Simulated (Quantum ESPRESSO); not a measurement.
# CoTe2 (Mattagamite): which magnetic order is lowest

Wanted: the moments of CoTe2 (Mattagamite) and the energy of each order that was tried.

Main program and level: Quantum ESPRESSO 7.5; PBEsol with U = 3.5 eV on Co d (ortho-atomic projectors); plane waves with GBRV 1.5 PBEsol potentials, no spin-orbit coupling.

The database entry behind the starting cell is an old determination (1938), so it need not match the best structure at ambient conditions.

**1. Set-up**

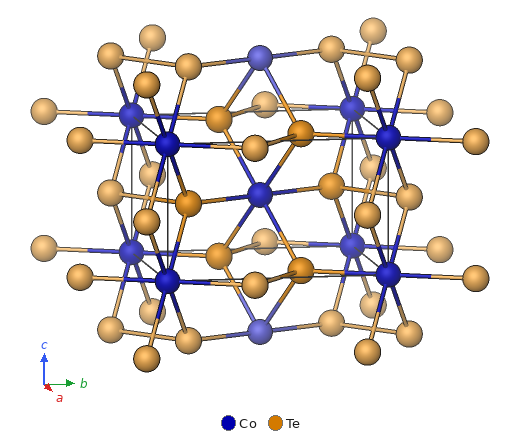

The starting structure, seen slightly off an axis (cobalt blue, tellurium orange). Some periodic images of atoms are drawn too.

The cell comes from the Crystallography Open Database.

**2. Start 1: ferro ++**

The signs are those of the starting moments on the seeded atoms, the atoms that are given a moment.

The input, pw.in:

```
&CONTROL
  calculation = 'scf'
  prefix = 'pwscf'
  outdir = './tmp'
  pseudo_dir = './pseudo'
  disk_io = 'nowf'
/
&SYSTEM
  ibrav = 0
  celldm(1) = 8
  nat = 6
  ntyp = 2
  ecutwfc = 40
  ecutrho = 280
  nbnd = 42
  occupations = 'smearing'
  smearing = 'fd'
  degauss = 0.00367493
  nspin = 2
  starting_magnetization(1) = 0.1765
  starting_magnetization(2) = 0
/
&ELECTRONS
  conv_thr = 1.2d-08
  electron_maxstep = 150
  mixing_beta = 0.3
/
ATOMIC_SPECIES
Co     58.9332 co_pbesol_v1.2.uspp.F.UPF
Te    127.6000 te_pbesol_v1.uspp.F.UPF
CELL_PARAMETERS alat
   1.2521797733302    0.0000000000000    0.0000000000000
   0.0000000000000    1.4876868916116    0.0000000000000
   0.0000000000000    0.0000000000000    0.9169896019747
ATOMIC_POSITIONS crystal
Co      0.0000000000    0.0000000000    0.0000000000
Co      0.5000000000    0.5000000000    0.5000000000
Te      0.2200000000    0.3600000000    0.0000000000
Te      0.2800000000    0.8600000000    0.5000000000
Te      0.7800000000    0.6400000000    0.0000000000
Te      0.7200000000    0.1400000000    0.5000000000
K_POINTS automatic
6 6 6 0 0 0
HUBBARD {ortho-atomic}
U Co-3d 3.5000
```

Started as:

```sh
OMP_NUM_THREADS=1 mpirun -n 4 pw.x -nk 4 -in pw.in > pw.out
```

Output:

```text
Program PWSCF v.7.5 starts

     Message from routine setup:
     using ibrav=0 with symmetry is DISCOURAGED, use correct ibrav instead

     K-points division:     npool     =       4
     Subspace diagonalization in iterative solution of the eigenvalue problem:

     G-vector sticks info
     --------------------
     sticks:   dense  smooth     PW     G-vecs:    dense   smooth      PW
     Sum        2655    1519    453                69181    29823    4873

     Using Slab Decomposition

     bravais-lattice index     =            0
     lattice parameter (alat)  =       8.0000  a.u.
     unit-cell volume          =     874.6063 (a.u.)^3
     number of atoms/cell      =            6
     number of atomic types    =            2
     number of electrons       =        58.00
     number of Kohn-Sham states=           42
     kinetic-energy cutoff     =      40.0000  Ry
     charge density cutoff     =     280.0000  Ry
     scf convergence threshold =      1.2E-08
     mixing beta               =       0.3000
     number of iterations used =            8  plain     mixing
     Exchange-correlation= SLA  PW   PSX  PSC
                           (   1   4  10   8   0   0   0)
     Hubbard projectors: ortho-atomic
     Hubbard parameters of DFT+U (Dudarev formulation) in eV:
     U(Co-3d) =  3.5000

     Internal variables: lda_plus_u =T, lda_plus_u_kind = 0

     Internal variables: orbital_resolved =F, hub_pot_fix =F, apply_U = F

     celldm(1)=   8.000000  celldm(2)=   0.000000  celldm(3)=   0.000000
     celldm(4)=   0.000000  celldm(5)=   0.000000  celldm(6)=   0.000000

     crystal axes: (cart. coord. in units of alat)
               a(1) = (   1.252180   0.000000   0.000000 )
               a(2) = (   0.000000   1.487687   0.000000 )
               a(3) = (   0.000000   0.000000   0.916990 )

     reciprocal axes: (cart. coord. in units 2 pi/alat)
               b(1) = (  0.798607  0.000000  0.000000 )
               b(2) = (  0.000000  0.672184  0.000000 )
               b(3) = (  0.000000  0.000000  1.090525 )

     PseudoPot. # 1 for Co read from file:
     co_pbesol_v1.2.uspp.F.UPF
     Pseudo is Ultrasoft + core correction, Zval = 17.0
     Generated by new atomic code, or converted to UPF format
     Using radial grid of  863 points,  6 beta functions with:
                l(1) =   0
                l(2) =   0
                l(3) =   1
                l(4) =   1
                l(5) =   2
                l(6) =   2
     Q(r) pseudized with  8 coefficients,  rinner =    1.200   1.200   1.200
                                                       1.200   1.200

     PseudoPot. # 2 for Te read from file:
     te_pbesol_v1.uspp.F.UPF
     Pseudo is Ultrasoft + core correction, Zval =  6.0
     Generated by new atomic code, or converted to UPF format
     Using radial grid of  891 points,  5 beta functions with:
                l(1) =   0
                l(2) =   0
                l(3) =   1
                l(4) =   1
                l(5) =   2
     Q(r) pseudized with  6 coefficients,  rinner =    1.800   1.800   1.800
                                                       1.800   1.800

     atomic species   valence    mass     pseudopotential
     Co               17.00    58.93320     Co( 1.00)
     Te                6.00   127.60000     Te( 1.00)

     Starting magnetic structure
     atomic species   magnetization
     Co              0.176
     Te              0.000

      8 Sym. Ops., with inversion, found ( 4 have fractional translation)

   Cartesian axes

     site n.     atom                  positions (alat units)
         1        Co     tau(   1) = (   0.0000000   0.0000000   0.0000000  )
         2        Co     tau(   2) = (   0.6260899   0.7438434   0.4584948  )
         3        Te     tau(   3) = (   0.2754796   0.5355673   0.0000000  )
         4        Te     tau(   4) = (   0.3506103   1.2794107   0.4584948  )
         5        Te     tau(   5) = (   0.9767002   0.9521196   0.0000000  )
         6        Te     tau(   6) = (   0.9015694   0.2082762   0.4584948  )

     number of k points=    64  Fermi-Dirac smearing, width (Ry)=  0.0037
                       cart. coord. in units 2pi/alat
        k(    1) = (   0.0000000   0.0000000   0.0000000), wk =   0.0046296
        k(    2) = (   0.0000000   0.0000000   0.1817542), wk =   0.0092593
        k(    3) = (   0.0000000   0.0000000   0.3635083), wk =   0.0092593
        k(    4) = (   0.0000000   0.0000000  -0.5452625), wk =   0.0046296
        k(    5) = (   0.0000000   0.1120307   0.0000000), wk =   0.0092593
        [... 59 further k-points ...]

     Dense  grid:    69181 G-vectors     FFT dimensions: (  54,  64,  40)

     Smooth grid:    29823 G-vectors     FFT dimensions: (  48,  48,  30)

     Check: negative core charge=   -0.000006
     Generating pointlists ...
     new r_m :   0.2484 (alat units)  1.9875 (a.u.) for type    1
     new r_m :   0.2484 (alat units)  1.9875 (a.u.) for type    2

     Initial potential from superposition of free atoms

     starting charge      55.9992, renormalised to      58.0000

     STARTING HUBBARD OCCUPATIONS:

     =================== HUBBARD OCCUPATIONS ===================
     ------------------------ ATOM    1 ------------------------
     Tr[ns(  1)] (up, down, total) =   5.00000  2.00000  7.00000
     Atomic magnetic moment for atom   1 =   3.00000
     [... lines left out ...]
     ------------------------ ATOM    2 ------------------------
     Tr[ns(  2)] (up, down, total) =   5.00000  2.00000  7.00000
     Atomic magnetic moment for atom   2 =   3.00000
     [... lines left out ...]
     Number of occupied Hubbard levels =   14.0000

     Atomic wfc used for Hubbard projectors are orthogonalized

     Starting wfcs are   42 randomized atomic wfcs

     Self-consistent Calculation

     iteration #  1     ecut=    40.00 Ry     beta= 0.30
     Davidson diagonalization with overlap
     ethr =  1.00E-02,  avg # of iterations =  5.2

     =================== HUBBARD OCCUPATIONS ===================
     ------------------------ ATOM    1 ------------------------
     Tr[ns(  1)] (up, down, total) =   4.38590  0.61447  5.00037
     Atomic magnetic moment for atom   1 =   3.77143
     [... lines left out ...]
     ------------------------ ATOM    2 ------------------------
     Tr[ns(  2)] (up, down, total) =   4.38590  0.61447  5.00037
     Atomic magnetic moment for atom   2 =   3.77143
     [... lines left out ...]
     Number of occupied Hubbard levels =   10.0007

     total energy              =    -696.62697141 Ry
     estimated scf accuracy    <      14.99581346 Ry

     total magnetization       =     7.92 Bohr mag/cell
     absolute magnetization    =     7.97 Bohr mag/cell

     iteration #  2     ecut=    40.00 Ry     beta= 0.30
     Davidson diagonalization with overlap
     ethr =  1.00E-02,  avg # of iterations =  3.0

     total energy              =    -700.60637806 Ry
     estimated scf accuracy    <      23.65269294 Ry

     total magnetization       =     0.39 Bohr mag/cell
     absolute magnetization    =     0.42 Bohr mag/cell

     iteration #  3     ecut=    40.00 Ry     beta= 0.30
     Davidson diagonalization with overlap
     ethr =  1.00E-02,  avg # of iterations =  2.0

     total energy              =    -701.82893408 Ry
     estimated scf accuracy    <       1.90437781 Ry

     total magnetization       =     2.18 Bohr mag/cell
     absolute magnetization    =     3.13 Bohr mag/cell

     [... further iterations left out ...]

     iteration # 23     ecut=    40.00 Ry     beta= 0.30
     Davidson diagonalization with overlap
     ethr =  4.40E-09,  avg # of iterations =  1.1

     total energy              =    -702.04772188 Ry
     estimated scf accuracy    <       0.00000016 Ry

     total magnetization       =     2.00 Bohr mag/cell
     absolute magnetization    =     3.16 Bohr mag/cell

     iteration # 24     ecut=    40.00 Ry     beta= 0.30
     Davidson diagonalization with overlap
     ethr =  2.74E-10,  avg # of iterations =  2.0

     total energy              =    -702.04772195 Ry
     estimated scf accuracy    <       0.00000007 Ry

     total magnetization       =     2.00 Bohr mag/cell
     absolute magnetization    =     3.16 Bohr mag/cell

     iteration # 25     ecut=    40.00 Ry     beta= 0.30
     Davidson diagonalization with overlap
     ethr =  1.28E-10,  avg # of iterations =  2.0

     total energy              =    -702.04772204 Ry
     estimated scf accuracy    <       0.00000003 Ry

     total magnetization       =     2.00 Bohr mag/cell
     absolute magnetization    =     3.16 Bohr mag/cell

     iteration # 26     ecut=    40.00 Ry     beta= 0.30
     Davidson diagonalization with overlap
     ethr =  5.22E-11,  avg # of iterations =  1.6

     Magnetic moment per site  (integrated on atomic sphere of radius R)
     atom   1 (R=0.248)  charge= 15.7891  magn=  1.2559
     atom   2 (R=0.248)  charge= 15.7891  magn=  1.2559
     atom   3 (R=0.248)  charge=  2.7201  magn= -0.0600
     atom   4 (R=0.248)  charge=  2.7201  magn= -0.0600
     atom   5 (R=0.248)  charge=  2.7201  magn= -0.0600
     atom   6 (R=0.248)  charge=  2.7201  magn= -0.0600

     End of self-consistent calculation

     =================== HUBBARD OCCUPATIONS ===================
     ------------------------ ATOM    1 ------------------------
     Tr[ns(  1)] (up, down, total) =   4.59875  3.34272  7.94147
     Atomic magnetic moment for atom   1 =   1.25603
     [... lines left out ...]
     ------------------------ ATOM    2 ------------------------
     Tr[ns(  2)] (up, down, total) =   4.59875  3.34272  7.94147
     Atomic magnetic moment for atom   2 =   1.25603
     [... lines left out ...]
     Number of occupied Hubbard levels =   15.8829

     Number of k-points >= 100: set verbosity='high' to print the bands.

     the Fermi energy is    10.3618 ev

!    total energy              =    -702.04772207 Ry
     estimated scf accuracy    <          7.9E-09 Ry
     smearing contrib. (-TS)   =      -0.00139726 Ry
     internal energy E=F+TS    =    -702.04632480 Ry

     The total energy is F=E-TS. E is the sum of the following terms:
     one-electron contribution =    -538.13592957 Ry
     hartree contribution      =     296.35374944 Ry
     xc contribution           =    -122.59476422 Ry
     ewald contribution        =    -337.92943714 Ry
     Hubbard energy            =       0.26005670 Ry

     total magnetization       =     2.00 Bohr mag/cell
     absolute magnetization    =     3.16 Bohr mag/cell

     convergence has been achieved in  26 iterations

=------------------------------------------------------------------------------=
   JOB DONE.
=------------------------------------------------------------------------------=
```

Elapsed: 2.9 min, on 4 MPI ranks of Arm Neoverse V2, shared host; peak memory 0.92 GiB; 12 min of CPU time.

Spin moment in the atom's sphere by atom:

| atom | spin moment in the atom's sphere (μB) |
| --- | --- |
| Co1 | 1.26 |
| Co2 | 1.26 |
| Te3 | -0.06 |
| Te4 | -0.06 |
| Te5 | -0.06 |
| Te6 | -0.06 |

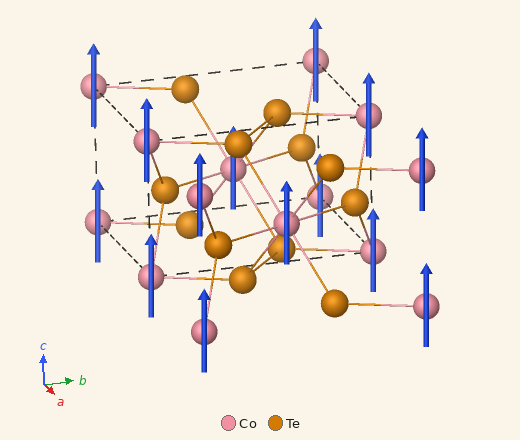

Spin moment in the atom's sphere as arrows, the longest 1.26 μB. Up and down stand for the sign. Arrows give size and sign along the axis of quantisation, drawn up and down the page. 2×1×1 cells are drawn. Some periodic images of atoms are drawn too.

Numbers from this step:

```yaml
smearing_term_ts: 0.01901 eV
magnetization: 2.001 μB
absolute_magnetization: 3.159 μB
final_state: ferromagnetic
```

(Part 1 of 2 ends here.)

[Logs and program files are shortened in this print: banners, set-up blocks, solver, clock and traceback lines can be left out without a mark of their own.]

[Logs are printed without paths, hosts, clocks, repeated set-up lines and the standing remarks that a program may print on its own settings, such as how far it seeks lower states.]

[Hosts, paths, dates, database ids (printed as entryN), source tags and the programs' standing remarks are cut or masked in the printed files.]

[Where a cell is said to come from a database of computed structures, the database is the Materials Project.]
